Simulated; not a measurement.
## N_O (−1) in a 72-atom cell of ZnO (P6_3mc)

Wanted: the geometry of N_O at charge −1 in ZnO (P6_3mc), and the states that it brings. We take a cell of 72 host atoms with 1 O taken out and 1 N put in.

Main program and level: unnamed code; plane-wave PAW DFT, PBEsol; relaxation of all atoms of a supercell at fixed charge in a uniform background; PAW set soft_1.

## 1. The starting structure

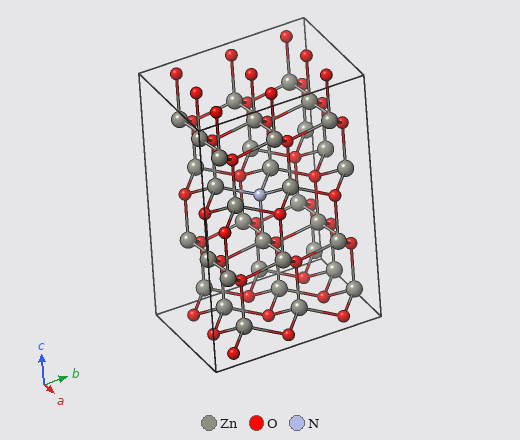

The starting structure, seen slightly off an axis (zinc grey, oxygen red, nitrogen light blue). Some periodic images of atoms are drawn too.

The cell holds 72 atoms: 36 Zn, 35 O and 1 N. Cell: a = 9.694 Å, b = 9.694 Å, c = 10.430 Å, α = 90.0°, β = 90.0°, γ = 120.0°. It derives from ZnO (space group P6_3mc). Nearest the centre at fractional (0.556, 0.444, 0.440): N35 at 0.00 Å, Zn30 at 1.97 Å, Zn62 at 1.97 Å, Zn38 at 1.97 Å, Zn33 at 1.98 Å, O28 at 3.21 Å, O32 at 3.21 Å, O60 at 3.21 Å. The cell carries charge −1.

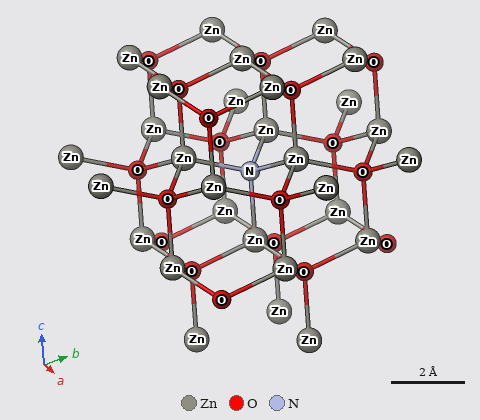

The atoms within 5 Å of the centre.

As a file:

```xyz
72
Lattice="9.6937 0.0000 0.0000 -4.8468 8.3950 0.0000 0.0000 0.0000 10.4302" Properties=species:S:1:pos:R:3 pbc="T T T"
Zn    1.6156    0.9328    2.6109
Zn    0.0000    1.8655    0.0033
O     1.6156    0.9328    4.5875
O     0.0000    1.8655    1.9800
Zn    1.6156    0.9328    7.8260
Zn    0.0000    1.8655    5.2185
O     1.6156    0.9328    9.8026
O     0.0000    1.8655    7.1951
Zn    0.0000    3.7311    2.6109
Zn   -1.6156    4.6639    0.0033
O     0.0000    3.7311    4.5875
O    -1.6156    4.6639    1.9800
Zn    0.0000    3.7311    7.8260
Zn   -1.6156    4.6639    5.2185
O     0.0000    3.7311    9.8026
O    -1.6156    4.6639    7.1951
Zn   -1.6156    6.5294    2.6109
Zn   -3.2312    7.4622    0.0033
O    -1.6156    6.5294    4.5875
O    -3.2312    7.4622    1.9800
Zn   -1.6156    6.5294    7.8260
Zn   -3.2312    7.4622    5.2185
O    -1.6156    6.5294    9.8026
O    -3.2312    7.4622    7.1951
Zn    4.8469    0.9328    2.6109
Zn    3.2312    1.8655    0.0033
O     4.8469    0.9328    4.5875
O     3.2312    1.8655    1.9800
Zn    4.8469    0.9328    7.8260
Zn    3.2312    1.8655    5.2185
O     4.8469    0.9328    9.8026
O     3.2312    1.8655    7.1951
Zn    3.2313    3.7311    2.6109
Zn    1.6155    4.6639    0.0033
N     3.2313    3.7311    4.5875
O     1.6155    4.6639    1.9800
Zn    3.2313    3.7311    7.8260
Zn    1.6155    4.6639    5.2185
O     3.2313    3.7311    9.8026
O     1.6155    4.6639    7.1951
Zn    1.6156    6.5294    2.6109
Zn    0.0000    7.4622    0.0033
O     1.6156    6.5294    4.5875
O     0.0000    7.4622    1.9800
Zn    1.6156    6.5294    7.8260
Zn    0.0000    7.4622    5.2185
O     1.6156    6.5294    9.8026
O     0.0000    7.4622    7.1951
Zn    8.0781    0.9328    2.6109
Zn    6.4625    1.8655    0.0033
O     8.0781    0.9328    4.5875
O     6.4625    1.8655    1.9800
Zn    8.0781    0.9328    7.8260
Zn    6.4625    1.8655    5.2185
O     8.0781    0.9328    9.8026
O     6.4625    1.8655    7.1951
Zn    6.4625    3.7311    2.6109
Zn    4.8468    4.6639    0.0033
O     6.4625    3.7311    4.5875
O     4.8468    4.6639    1.9800
Zn    6.4625    3.7311    7.8260
Zn    4.8468    4.6639    5.2185
O     6.4625    3.7311    9.8026
O     4.8468    4.6639    7.1951
Zn    4.8468    6.5294    2.6109
Zn    3.2312    7.4622    0.0033
O     4.8468    6.5294    4.5875
O     3.2312    7.4622    1.9800
Zn    4.8468    6.5294    7.8260
Zn    3.2312    7.4622    5.2185
O     4.8468    6.5294    9.8026
O     3.2312    7.4622    7.1951
```

Known beforehand: the electronic dielectric constant, (5.30, 5.30, 5.34), and the static one, (10.07, 10.07, 10.93), computed on the host (DFPT, PBEsol).

The cell's shortest repeat is 9.7 Å.

## 2. Geometry, PBEsol

Each atom starts 0.04 Å or so off its site in a random direction: a symmetric start keeps its symmetry, and would miss off-centre moves and Jahn–Teller distortions. Forces are taken at one point at (¼, ¼, ¼). The cell holds 1 electron more than the neutral one, with a uniform background that keeps it neutral on the whole.

qm1.relax/input.yaml reads:

```yaml
crystal:
  lattice:
    - [3.23121796, 0.0, 0.0]
    - [-1.61560898, 2.79831683, 0.0]
    - [0.0, 0.0, 5.21511423]
  atoms:
    - { symbol: Zn, position: [0.666667, 0.333333, 0.500641] }
    - { symbol: Zn, position: [0.333333, 0.666667, 0.000641] }
    - { symbol: O, position: [0.666667, 0.333333, 0.879669] }
    - { symbol: O, position: [0.333333, 0.666667, 0.379669] }
  supercell: [3, 3, 2]
  defects: [{ substitution: { at: 34, symbol: "N" } }]
total_charge: -1
basis:
  ecutwfc: 420
  xc_grid: 2
hamiltonian:
  xc: pbesol
  pseudopotentials: { kind: paw, paw: { folder: soft_1 }, xc_functional: pbe }
kpoints:
  mp_grid: { grid: [1, 1, 1], shift: [0.25, 0.25, 0.25] }
scf:
  occupations: { method: fixed }
  max_iter: 100
output:
  forces: true
  charged_corrections:
    epsilon: [5.3, 5.3, 5.34]
    static_epsilon: [10.07, 10.07, 10.93]
    defect_position: [0.555556, 0.444444, 0.439834]
relax:
  f_tol: 0.015
  max_steps: 60
  random_displacement: { amplitude: 0.04, seed: 3141 }
checkpoint:
  write: "../qm1.relax.run"
  compress: false
  write_wavefunctions: true
  write_every: 100000
```

Run with:

```bash
$ dft run input.yaml --threads 32 --pin off --max-ram 84787MiB --backend cuda --events-out ev --progress --plain --runs-dir out --max-vram 78GiB
```

Numbers of over 12 decimals in the logs are rounded to 6 here.

What it wrote:

```text
[... repeated set-up lines and file paths are left out, and long positions are rounded to six places ...]
Engine: dft, aarch64-unknown-linux-gnu
Pseudopotentials: kind: paw
Pseudopotential: Zn, paw, valence charge 12, recommended cutoff 420 eV (normal), soft_1/Zn.paw
Pseudopotential: O, paw, valence charge 6, recommended cutoff 420 eV (normal), soft_1/O.paw
Pseudopotential: N, paw, valence charge 5, recommended cutoff 420 eV (normal), soft_1/N.paw
Functional definition: PBEsol
  exchange = pbesol_x
  correlation = pbesol_c
[...]
Crystal: 72 atoms, lattice volume = 848.788 Å³
Basis set: ecut = 420 eV, 16571 PW (Γ), exchange–correlation on 144×144×144 points (8 copies of the dense FFT grid, shifted against one another)
Bands: 396, of which v1, the nominal top of the filled ones, is band 324 counted from 1 (323 counted from 0)
Symmetry: 1 space group operations
k-points: 1
Non-local potential: Zn, projectors of the file, l = 0: 2, l = 1: 2, l = 2: 3, l = 3: 1
Non-local potential: O, projectors of the file, l = 0: 2, l = 1: 2, l = 2: 1
Non-local potential: N, projectors of the file, l = 0: 2, l = 1: 2, l = 2: 1
PAW form: soft (Blöchl's): semilocal exchange-correlation on the pseudo side does not see the compensation charge
PAW frozen core: Zn, regenerated for the run's functional, and the local potential with it (the file was generated under x = pbe(κ = 0.804, μ = 0.219515), c = pbe(β = 0.066725))
PAW frozen core: O, regenerated for the run's functional, and the local potential with it (the file was generated under x = pbe(κ = 0.804, μ = 0.219515), c = pbe(β = 0.066725))
PAW frozen core: N, regenerated for the run's functional, and the local potential with it (the file was generated under x = pbe(κ = 0.804, μ = 0.219515), c = pbe(β = 0.066725))
PAW one-centre angular grid: Zn, 590 points (default); XC on 64 Gauss nodes
PAW one-centre angular grid: O, 110 points (default); XC on 64 Gauss nodes
PAW one-centre angular grid: N, 110 points (default); XC on 64 Gauss nodes
Initial density: superposition of atomic densities (chi_scale 0.1, normalization cell, long waves kept (reshape's long-wave potential 0.17 eV rms))
Initial wavefunctions: pseudopotential atomic-orbital guess
[...]
Functional: x = pbesol(κ = 0.804, μ = 0.123457), c = pbesol(β = 0.046)
SCF iter   1: F=—  HF=-138141.363688 eV  |Δ(HF+E_count)|=         —  Δρ=1.06e-1  dr2=6.09e1  Hψ=1444
preconditioner: auto → Resta (q_TF=auto, 2.608 Å⁻¹)  ε∞=6.6  [insulator: Δε(μ)=2.668 eV  Ē_g=13.709 eV  n_scr=242 (ndim 8)  ℏωp=32.4 eV  f_vac=0.000  ε∞_Penn≈6.6]
SCF iter   2: F=—  HF=-138126.594987 eV  |Δ(HF+E_count)|=    1.48e1  Δρ=2.36e-2  dr2=5.49e0  Hψ=730
[...]
SCF iter  11: F=-138124.486058 eV  HF=-138124.486061 eV  |Δ(HF+E_count)|=   2.18e-6  Δρ=2.97e-5  dr2=5.07e-6  Hψ=1344
SCF 1 converged in 11 iterations: F = -138124.486058 eV  dr2 = 5.07e-6
  greatest PAW one-centre occupation: 0.988 electrons in one spin orbital (limit 2), on the Zn atom at site 36 (counted from 0), in its partial waves of l = 2
relax step   1: F+E_penalty+E_count = -138124.48605802 eV  Δ(F+E_penalty+E_count) = +0.000e0 eV  max|allowed force component| = 1.237e0 eV/Å  Δτ_max = 0.0000 Å  (11 SCF iters, dr2 threshold 5.63e-6 eV, accepted)
[... the SCF cycles and remarks between the steps are left out from here to the last step ...]
relax step   2: F+E_penalty+E_count = -138125.18040183 eV  Δ(F+E_penalty+E_count) = -6.943e-1 eV  max|allowed force component| = 7.760e-1 eV/Å  Δτ_max = 0.0443 Å  (6 SCF iters, dr2 threshold 9.56e-5 eV, accepted)
relax step   3: F+E_penalty+E_count = -138125.62041360 eV  Δ(F+E_penalty+E_count) = -4.400e-1 eV  max|allowed force component| = 1.086e-1 eV/Å  Δτ_max = 0.0503 Å  (6 SCF iters, dr2 threshold 3.76e-5 eV, accepted)
relax step   4: F+E_penalty+E_count = -138125.62647241 eV  Δ(F+E_penalty+E_count) = -6.059e-3 eV  max|allowed force component| = 2.223e-2 eV/Å  Δτ_max = 0.0085 Å  (6 SCF iters, dr2 threshold 7.37e-7 eV, accepted)
[...]
SCF iter   1: F=—  HF=-138125.624174 eV  |Δ(HF+E_count)|=         —  Δρ=3.10e-4  dr2=3.36e-4  Hψ=980
[...]
SCF iter   2: F=—  HF=-138125.624092 eV  |Δ(HF+E_count)|=   8.15e-5  Δρ=1.70e-4  dr2=1.03e-4  Hψ=432
SCF iter   3: F=—  HF=-138125.626978 eV  |Δ(HF+E_count)|=   2.89e-3  Δρ=3.85e-5  dr2=9.53e-6  Hψ=619
SCF iter   4: F=—  HF=-138125.627070 eV  |Δ(HF+E_count)|=   9.23e-5  Δρ=9.58e-6  dr2=1.07e-6  Hψ=654
SCF iter   5: F=—  HF=-138125.627070 eV  |Δ(HF+E_count)|=   2.16e-8  Δρ=6.07e-6  dr2=3.41e-7  Hψ=619
SCF iter   6: F=-138125.627070 eV  HF=-138125.627070 eV  |Δ(HF+E_count)|=   9.03e-8  Δρ=2.27e-6  dr2=5.29e-8  Hψ=1345
SCF 5 converged in 6 iterations: F = -138125.627070 eV  dr2 = 5.29e-8
relax step   5: F+E_penalty+E_count = -138125.62706987 eV  Δ(F+E_penalty+E_count) = -5.975e-4 eV  max|allowed force component| = 8.939e-3 eV/Å  Δτ_max = 0.0034 Å  (6 SCF iters, accepted)
[...]
NSCF: frozen V_eff on 1 k-points
the band table was solved once a step of the walk had ended and its energy, with any forces and stress, was formed, with the checks that follow a solve (1954 applications of the Hamiltonian). They found nothing against the state; [...]
SCF converged after 6 iterations
Free energy (F): -138125.627070 eV
Harris-Foulkes:  -138125.627070 eV  (|F-HF|=3.55e-8)
Internal energy: -138125.627070 eV  (E = F + TS)
E sigma→0 (E₀):  -138125.627070 eV
Fermi energy:    7.518490 eV
--- Per-component energies (eV) ---
  E_band       = 1122.991079
  E_kinetic    = 11308.146353
  E_local      = -79492.303279  (includes V_loc(G=0)·N_el)
  E_nonlocal   = 31622.956167
  E_hartree    = 29765.818260
  E_xc         = -5314.421724
  E_vxc        = -5076.666574  (∫ρ·V_xc dr)
  E_paw        = -72659.936772  (= ΣΔE_a)
  E_vpaw       = -16770.801634  (= ΣTr[D̂ρ^β])
  E_aug_tail   = 0.020974  (compensation charges beyond the density's cutoff)
  E_ewald      = -53385.875036
  E_core_change = 29.967986  (= ΣΔE_core)
  E_smearing   = -0.000000  (= −TS)
  E_closure    = 0.000000  (closes the sum)
  E_deformation_potential = -14.166041  (in the stress; not in F)
  Σ components = -138125.627070   (vs F -138125.627070, Δ=0.00e0)
--- Forces (eV/Å), atoms counted from 1 ---
  atom   1  Zn    -0.00121271    -0.00359285     0.00567459
  atom   2  Zn     0.00291718    -0.00011310     0.00418210
  [... 4 atoms left out ...]
  [... 66 more lines of this table ...]
  max |Σ_I F_I| component: 5.12e-5 eV/Å
--- Charged-cell corrections in eV (Makov–Payne, q = -1.000 e, ε = [10.070, 10.070, 10.930]) ---
  F (periodic)     = -138125.627070  (uncorrected; the corrections below are reported, never added to it)
  E_corr1          = +0.209406  (monopole, q²α_M/2ε̄L, of the cell on which ε is isotropic)
  F Makov-Payne    = -138125.417664  (F + E_corr1; no measured alignment; for a localised charge, not one spread in a band: unchecked)
  no potential alignment in this run, which stands beside a crystal: run the host's input off dft write-host-input, and read the two finished runs by dft place-levels (neither reads a slab, a wire or a sheet, whose cell leaves a vacuum)
--- Band table (eV) ---
  k-point 0: bands = ["-10.8366", "-10.7158", "-10.6679", "-10.6329", "-10.5384", "-10.4630", "-10.3975", "-10.3817", "-10.3646", [... rest cut ...]
--- Relaxed structure (5 steps of the walk, 5 accepted, 0 SCFs on fresh bases) ---
  F+E_penalty+E_count = -138125.62706987 eV   max|allowed force component| = 8.939e-3 eV/Å
  atoms:
    - { symbol: Zn, position: [0.225284, 0.111998, 0.251858] }
    - { symbol: Zn, position: [0.110805, 0.222045, 0.001833] }
    [... 4 atoms left out ...]
  [... 66 more lines of this table ...]
```

The job ended after 3.9 s (1 × NVIDIA GB200 with 32 threads of Arm Neoverse V2, shared host; peak memory 1.4 GiB).

Relaxation path:

```tsv
step	energy less that of the first step (eV)	largest force component (eV/Å)
1	0.0000	1.2366
2	-0.6943	0.7760
3	-1.1344	0.1086
4	-1.1404	0.0222
5	-1.1410	0.0089
```

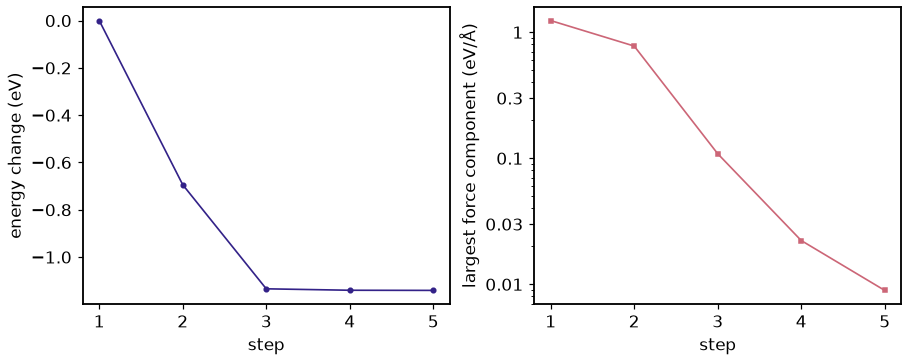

Energy and largest force along the relaxation.

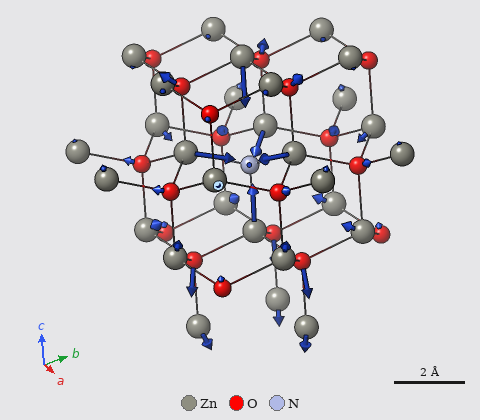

Displacements in the relaxation from the typed sites near the centre, exaggerated, the mean shift taken out; the longest in the cell stands for 0.07 Å.

The atoms that moved most (Å, from the sites as typed, ahead of the random displacement, the mean shift of all atoms taken out):

```tsv
atom	dx	dy	dz	length
Zn62	-0.061	-0.035	-0.021	0.074
Zn30	-0.002	0.068	-0.020	0.071
Zn37	0.003	-0.001	-0.070	0.070
Zn33	0.007	0.000	0.067	0.067
Zn38	0.051	-0.031	-0.026	0.065
O60	0.010	0.004	-0.050	0.051
O28	0.004	-0.007	-0.049	0.049
O39	-0.003	0.003	-0.048	0.048
```

The largest force component ends at 0.0089 eV/Å, within the tolerance of 0.015 eV/Å. The energy fell by 1.14 eV, counted from the randomly displaced start.

Neighbours of N35 at the end:

```tsv
atom	distance (Å)
Zn30	1.900
Zn38	1.900
Zn62	1.901
Zn33	1.908
Zn37	3.170
O40	3.234
O32	3.243
O36	3.244
O64	3.244
O3	3.247
O67	3.249
O28	3.249
O11	3.251
O43	3.252
O27	3.254
O59	3.254
```

## 3. A series in k-points

qm1.kg/input.yaml reads:

```yaml
crystal:
  checkpoint: "../qm1.relax.run"
  host: checkpoint
total_charge: -1
basis:
  ecutwfc: 420
  xc_grid: 2
hamiltonian:
  xc: pbesol
  pseudopotentials: { kind: paw, paw: { folder: soft_1 }, xc_functional: pbe }
kpoints:
  mp_grid: { grid: [1, 1, 1] }
scf:
  occupations: { method: fixed }
  max_iter: 100
output:
  forces: true
  charged_corrections:
    epsilon: [5.3, 5.3, 5.34]
    static_epsilon: [10.07, 10.07, 10.93]
    defect_position: [0.555556, 0.444444, 0.439834]
  eigenvalues: true
checkpoint:
  read: "../qm1.relax.run"
  write: "../qm1.kg.run"
  compress: false
  write_wavefunctions: false
  write_every: 100000
```

Single points on the same structure, on 1 × NVIDIA GB200 with 32 threads of Arm Neoverse V2, shared host:

```tsv
setting	threads	energy less the last (eV)	largest force (eV/Å)	SCF cycles	time	peak memory (GiB)
1x1x1 Gamma-centred	32	2.4659	0.109	9	1.6 s	1.1
1x1x1 shifted 0.25 0.25 0.25	32	-0.6463	0.009	2	1.7 s	1.4
2x2x2 Gamma-centred	32	0.0546	0.029	8	2.2 s	1.3
2x2x2 shifted 0.5 0.5 0.5	32	-0.0130	0.032	8	2.2 s	1.2
3x3x3 Gamma-centred	32	0.0059	0.027	8	4 s	1.6
4x4x4 shifted 0.5 0.5 0.5	32	0.0000	0.029	8	7.2 s	2.3
```

## 4. Summary of results

```json
{
 "charge": "−1",
 "total moment": "none, the run has no spin polarisation",
 "energy gained in the first finished relaxation of this state as set up": "1.14 eV, from the randomly displaced start",
 "largest displacement from the ideal sites": "0.07 Å",
 "neighbours of N35": "Zn 1.90, Zn 1.90, Zn 1.90, Zn 1.91, Zn 3.17, O 3.23, O 3.24, O 3.24, O 3.24, O 3.25, O 3.25, O 3.25, O 3.25, O 3.25 Å",
 "move of N35 off its site": "0.01 Å"
}
```

**Reading.** At charge −1 the cell relaxes by 1.14 eV from its start (a figure that depends in part on that start) in its first finished relaxation; after the last one (PBEsol) atoms stand up to 0.07 Å from the ideal sites. The energy fell by 1.141 eV from the randomly displaced start; against the sites as typed, Zn62 ends farthest off, by 0.07 Å, once the mean shift is taken out. The character of the states at the filling edge was not obtained, because no run with that analysis finished for this charge. Keep in mind: one k-point off the zone centre stands for the whole zone; PBEsol makes the gap too small and tends to spread out bound carriers.

[Logs are printed without paths, hosts, clocks, repeated set-up lines and the standing remarks that a program may print on its own settings, such as how far it seeks lower states.]

[Hosts, paths, dates, database ids (printed as entryN), source tags and the programs' standing remarks are cut or masked in the printed files.]

[A defect's name tells the site on which it was built; relaxed atoms can leave that site.]

[For some hosts the program warned that the k-mesh of the response run may be too coarse for force constants and the static dielectric constant; such warnings are not shown here.]
